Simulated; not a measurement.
# FH4NO2Si: single points with varied inputs, part 2 of 2

Gaussian basis; the settings change from run to run. Earlier steps stand in the parts before.

### Step 7. r2SCANh/cc-pVTZ-DK

Options: charge +1, multiplicity 2.

in.yaml

```yaml
crystal:
  periodic: [false, false, false]
  atoms:
    - {symbol: N, position_ang: [-0.604649, 0.416547, -1.168501]}
    - {symbol: Si, position_ang: [0.279448, 0.083059, 0.229062]}
    - {symbol: O, position_ang: [0.807689, -1.448107, 0.051696]}
    - {symbol: O, position_ang: [-0.615910, 0.372354, 1.558981]}
    - {symbol: F, position_ang: [1.554981, 1.005744, 0.473313]}
    - {symbol: H, position_ang: [-1.149137, 1.257047, -1.257558]}
    - {symbol: H, position_ang: [-0.316204, 0.050409, -2.059806]}
    - {symbol: H, position_ang: [1.589225, -1.699823, 0.545035]}
    - {symbol: H, position_ang: [-1.456843, -0.083531, 1.610679]}
basis:
  gaussian: {orbitals: cc-pVTZ-DK}
total_charge: 1
magnetization: {spin_polarized: true, initial_magnetization: 1}
hamiltonian: {xc: {name: r2SCANh}}
```

Launch:

```sh
dft run in.yaml --threads 4 --pin off --events-out ev --progress --plain --max-ram 10444MiB
```

Output, cut to the lines that bear on the results:

```text
Functional definition: r2SCANh
  name "r2SCANh"
  cite "Bursch, Neugebauer, Ehlert & Grimme, J. Chem. Phys. 156, 134105 (2022) doi:10.1063/5.0086040"
  cite "Furness, Kaplan, Ning, Perdew & Sun, J. Phys. Chem. Lett. 11, 8208 (2020) doi:10.1021/acs.jpclett.0c02405"
  cite "Furness, Kaplan, Ning, Perdew & Sun, J. Phys. Chem. Lett. 11, 9248 (2020) doi:10.1021/acs.jpclett.0c03077"
  parent r2scan
[...]
1167 factors; their error is unknown
[...]
mean field -16260.38761269 eV, -597.5582230797 hartree, gradient 2.7e-5 eV, S^2 0.756939; 4 other end points of the search recorded, 0 dependent functions left out
reference -16260.38762208 eV, -597.5582234250 hartree; 25, 24 occupied and 185, 186 virtual orbitals, 1167 factors
Total energy: -16260.38762208 eV, -597.5582234250 hartree
Relativity: scalar
```

It took 7 s on 4 threads of Intel Xeon 6975P-C, shared host; peak memory 0.74 GiB.

⟨S²⟩ 0.757.

### Step 8. r2SCAN0/def2-TZVPP

Set apart from the defaults: multiplicity 3, a grid of angular degree 47, D3(BJ) with three-body dispersion, the search for lower states set to light.

in.yaml, as its differences from that of step 7:

```diff
@@ -13,5 +13,6 @@
 basis:
-  gaussian: {orbitals: cc-pVTZ-DK}
-total_charge: 1
-magnetization: {spin_polarized: true, initial_magnetization: 1}
-hamiltonian: {xc: {name: r2SCANh}}
+  gaussian: {orbitals: def2-TZVPP, final_grid: {core_spheres: 20, valence_spheres: 16, degree: 47}}
+magnetization: {spin_polarized: true, initial_magnetization: 2}
+hamiltonian: {xc: {name: r2SCAN0}, dispersion: d3bjatm}
+scf: {lower_state_search: light}
+output: {forces: true}
```

Launched as before.

Output, cut to the lines that bear on the results:

```text
Functional definition: r2SCAN0
  name "r2SCAN0"
  cite "Bursch, Neugebauer, Ehlert & Grimme, J. Chem. Phys. 156, 134105 (2022) doi:10.1063/5.0086040"
  cite "Furness, Kaplan, Ning, Perdew & Sun, J. Phys. Chem. Lett. 11, 8208 (2020) doi:10.1021/acs.jpclett.0c02405"
  cite "Furness, Kaplan, Ning, Perdew & Sun, J. Phys. Chem. Lett. 11, 9248 (2020) doi:10.1021/acs.jpclett.0c03077"
  parent r2scan
[...]
1140 factors; their error is unknown
[...]
mean field -16241.42608803 eV, -596.8613999012 hartree, gradient 2.6e-5 eV, S^2 2.004863; 0 other end points of the search recorded, 0 dependent functions left out
[...]
reference -16241.42609900 eV, -596.8614003041 hartree; 26, 24 occupied and 196, 198 virtual orbitals, 1140 factors
Total energy: -16241.47507703 eV, -596.8632002137 hartree
Atom 0 at    -0.604649     0.416547    -1.168501 Å, force     0.074092     0.202589    -0.634495 eV/Å
Atom 1 at     0.279448     0.083059     0.229062 Å, force     2.321336    -1.242381     4.525219 eV/Å
Atom 2 at     0.807689    -1.448107     0.051696 Å, force    -0.267593     0.685304    -0.090648 eV/Å
Atom 3 at    -0.615910     0.372354     1.558981 Å, force     0.130156    -0.304777    -0.671568 eV/Å
Atom 4 at     1.554981     1.005744     0.473313 Å, force    -0.747768    -0.216587    -0.650949 eV/Å
Atom 5 at    -1.149137     1.257047    -1.257558 Å, force    -1.889521     2.154540    -0.111026 eV/Å
Atom 6 at    -0.316204     0.050409    -2.059806 Å, force     0.438394    -1.322340    -2.464234 eV/Å
Atom 7 at     1.589225    -1.699823     0.545035 Å, force    -0.066325    -0.048206    -0.003903 eV/Å
Atom 8 at    -1.456843    -0.083531     1.610679 Å, force     0.007229     0.091858     0.101603 eV/Å
Dipole moment:    -0.048438    -0.402762     0.193114 e Å
```

Run time: 5.5 s. Hardware: 4 threads of Intel Xeon 6975P-C, shared host; peak memory 0.75 GiB.

Largest force 5.235 eV/Å, dipole 2.16 D, ⟨S²⟩ 2.005.

### Step 9. PBE0/STO-3G

This run has multiplicity 3, D3(BJ) with three-body dispersion.

in.yaml, as its differences from that of step 8:

```diff
@@ -13,6 +13,5 @@
 basis:
-  gaussian: {orbitals: def2-TZVPP, final_grid: {core_spheres: 20, valence_spheres: 16, degree: 47}}
+  gaussian: {orbitals: STO-3G}
 magnetization: {spin_polarized: true, initial_magnetization: 2}
-hamiltonian: {xc: {name: r2SCAN0}, dispersion: d3bjatm}
-scf: {lower_state_search: light}
+hamiltonian: {xc: {name: PBE0}, dispersion: d3bjatm}
 output: {forces: true}
```

Same command.

Output, cut to the lines that bear on the results:

```text
Functional definition: PBE0
  name "PBE0"
  cite "Adamo & Barone, J. Chem. Phys. 110, 6158 (1999) doi:10.1063/1.478522"
  cite "Perdew, Burke & Ernzerhof, Phys. Rev. Lett. 77, 3865 (1996) doi:10.1103/PhysRevLett.77.3865"
  parent pbe
[...]
433 factors; integrals over basis functions are off by at most 2.7e-5 eV
[...]
mean field -16016.85721470 eV, -588.6086460244 hartree, gradient 1.0e-5 eV, S^2 2.004877; 6 other end points of the search recorded, 0 dependent functions left out
[...]
reference -16016.85723089 eV, -588.6086466194 hartree; 26, 24 occupied and 7, 9 virtual orbitals, 433 factors
Total energy: -16016.99356758 eV, -588.6136569005 hartree
Atom 0 at    -0.604649     0.416547    -1.168501 Å, force    -1.338407     0.518168    -1.195504 eV/Å
Atom 1 at     0.279448     0.083059     0.229062 Å, force    -0.524302     2.280275     0.316137 eV/Å
Atom 2 at     0.807689    -1.448107     0.051696 Å, force    -2.741954    -5.885740    -4.921148 eV/Å
Atom 3 at    -0.615910     0.372354     1.558981 Å, force     0.483223     3.776760     4.558991 eV/Å
Atom 4 at     1.554981     1.005744     0.473313 Å, force     1.929022     2.302703     0.169976 eV/Å
Atom 5 at    -1.149137     1.257047    -1.257558 Å, force    -1.411755     2.172803    -0.857212 eV/Å
Atom 6 at    -0.316204     0.050409    -2.059806 Å, force     0.341712    -0.587427    -1.972037 eV/Å
Atom 7 at     1.589225    -1.699823     0.545035 Å, force     6.563966    -2.735280     3.966188 eV/Å
Atom 8 at    -1.456843    -0.083531     1.610679 Å, force    -3.301504    -1.842261    -0.065390 eV/Å
Dipole moment:    -0.134901    -0.153093    -0.217512 e Å
```

It took 1 s on 4 threads of Intel Xeon 6975P-C, shared host.

Largest force 8.147 eV/Å, dipole 1.43 D, ⟨S²⟩ 2.005.

### Step 10. PBE-QIDH/def2-SVP

Options: unrestricted orbitals, coordinates scaled by 1.12, density fitting with cc-pVTZ-jkfit, high accuracy, the search for lower states set to light.

in.yaml

```yaml
crystal:
  periodic: [false, false, false]
  atoms:
    - {symbol: N, position_ang: [-0.677207, 0.466533, -1.308721]}
    - {symbol: Si, position_ang: [0.312982, 0.093026, 0.256549]}
    - {symbol: O, position_ang: [0.904611, -1.621879, 0.057900]}
    - {symbol: O, position_ang: [-0.689819, 0.417037, 1.746059]}
    - {symbol: F, position_ang: [1.741579, 1.126433, 0.530110]}
    - {symbol: H, position_ang: [-1.287034, 1.407893, -1.408466]}
    - {symbol: H, position_ang: [-0.354149, 0.056458, -2.306983]}
    - {symbol: H, position_ang: [1.779932, -1.903802, 0.610439]}
    - {symbol: H, position_ang: [-1.631664, -0.093554, 1.803961]}
basis:
  gaussian: {orbitals: def2-SVP, fitting: {mean_field: cc-pVTZ-jkfit}}
magnetization: {spin_polarized: true, initial_magnetization: 0}
hamiltonian: {xc: {name: PBE-QIDH}}
accuracy: high
scf: {lower_state_search: light}
```

The command is unchanged.

Output, cut to the lines that bear on the results:

```text
Functional definition: PBE-QIDH
  name "PBE-QIDH"
  cite "Brémond, Sancho-García, Pérez-Jiménez & Adamo, J. Chem. Phys. 141, 031101 (2014) doi:10.1063/1.4890314"
  cite "Perdew, Burke & Ernzerhof, Phys. Rev. Lett. 77, 3865 (1996) doi:10.1103/PhysRevLett.77.3865"
[...]
557 factors; integrals over basis functions are off by at most 1.2e-1 eV
[...]
mean field -16210.72606804 eV, -595.7331949757 hartree, gradient 2.6e-8 eV, S^2 0.000000; 0 other end points of the search recorded, 0 dependent functions left out
9 core orbitals not correlated: weight in the atoms' cores, before any rotation towards them, 1.000 or more for the frozen orbitals, at most 0.000 for the correlated occupied ones
reference -16210.72606910 eV, -595.7331950148 hartree; 16, 16 occupied and 69, 69 virtual orbitals, 557 factors
second order -26.15284521 eV of doubles, -0.00000000 eV of singles
Total energy: -16219.44368417 eV, -596.0535614595 hartree
```

Wall time 1.9 s (4 threads of Intel Xeon 6975P-C, shared host).

⟨S²⟩ 0.000.

### Step 11. All runs side by side

```
               level  charge  multiplicity  geometry  functions  energy (eV)     time
       r2SCAN0/6-31G       0             1   relaxed         57   -16237.767   0.65 s
      B3LYP5/cc-pVDZ       0             3   relaxed         94   -16257.444    4.6 s
 PBE0-DH/aug-cc-pVTZ      -1             2   relaxed        326   -16240.748  1.7 min
   PBEsol/def2-TZVPP       0             3   relaxed        222   -16192.842    6.5 s
CAM-B3LYP/cc-pVTZ-DK       0             1    scaled        210   -16273.226    1.9 s
  r2SCANh/cc-pVTZ-DK       1             2   relaxed        210   -16260.388      7 s
  r2SCAN0/def2-TZVPP       0             3   relaxed        222   -16241.475    5.5 s
         PBE0/STO-3G       0             3   relaxed         33   -16016.994      1 s
   PBE-QIDH/def2-SVP       0             1    scaled         94   -16219.444    1.9 s
```

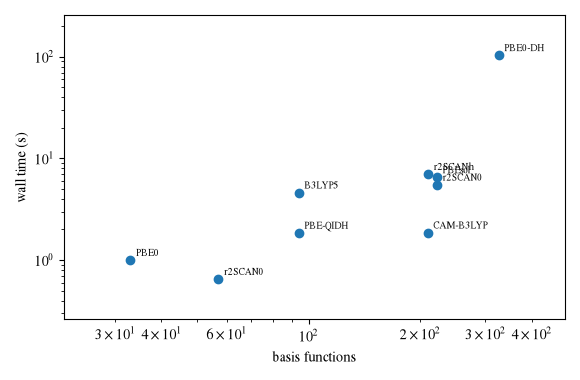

Wall time against the number of basis functions (shared host).

### Step 12. Summary of results

What follows sums up all 2 parts.

| quantity | value |
| --- | --- |
| runs | 9 |
| quickest | r2SCAN0/6-31G, 0.65 s |
| slowest | PBE0-DH/aug-cc-pVTZ, 1.7 min |

What this shows: The runs differ in state or geometry as well as level, so their energies can't be set against each other. PBE0-DH/aug-cc-pVTZ took 159 times as long as r2SCAN0/6-31G. The jobs differ in tasks and options as well as level.
